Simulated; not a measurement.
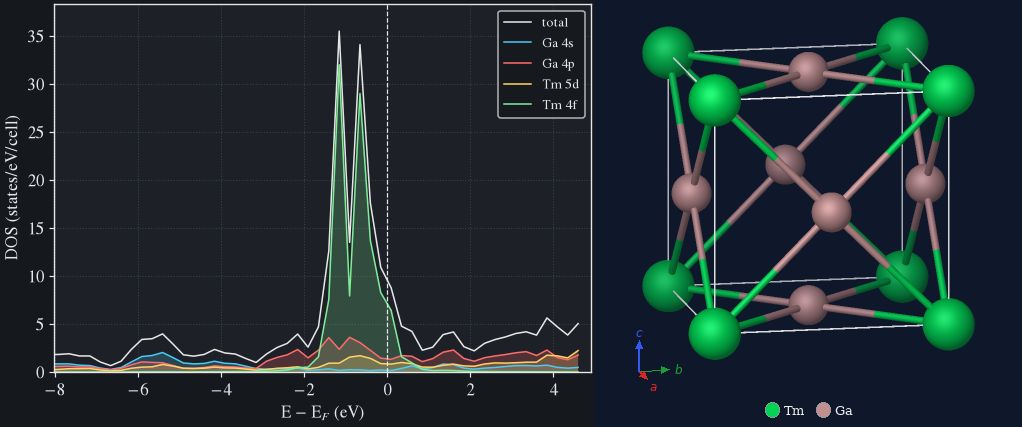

Density of states, beside the structure. Energies are counted from the Fermi level. The partial curves are projected on Löwdin-orthogonalised atomic shells.

The material is TmGa3, space group Pm-3m (No. 221), 8 atoms in the cell, a database entry, rescaled.

Level of theory: DFT with PBE, PAW plane waves, U = 3.95 eV, J = 0.63 eV on Tm f, no spin polarisation, 4×6×4 k mesh, 420 eV cutoff, Fermi-Dirac smearing of 0.011 eV.

### What is the density of states at the Fermi level?

It is a metal. The density of states at the Fermi level isn't well fixed here: it changes fast, and within 0.3 eV it runs from 5.6 to 15 per eV and cell.

### Where is the tallest peak in the window, and which states make it?

The tallest peak in the window is at −1.2 eV; by projected weight it is Tm 4f almost alone.

### Where is the centre of the Tm 4f band?

Over the range shown, the centre of the Tm 4f weight lies 0.7 eV below the Fermi level, and about 90 % of the shell is filled.

### Which states dominate at the Fermi level?

By projected weight, the states within 0.3 eV of the Fermi level are Tm 4f (75 %) and Ga 4p (15 %).

The open f shell carries no moment in this run, so this isn't likely the ground state. This magnetic state lies 362 meV an atom above the lowest one found. Spin-orbit coupling is left out, which matters for Tm.

The run behind this (8 atoms in its input) took 1.9 min (wall time) on 2 threads of Arm Neoverse V1, with a peak memory of 0.96 GiB. The command was `dft run input.yaml --threads 2 --pin off --max-ram 5120MiB --backend cpu --events-out ev --progress --plain --runs-dir out`. The host was shared with other jobs. The program was a development build.
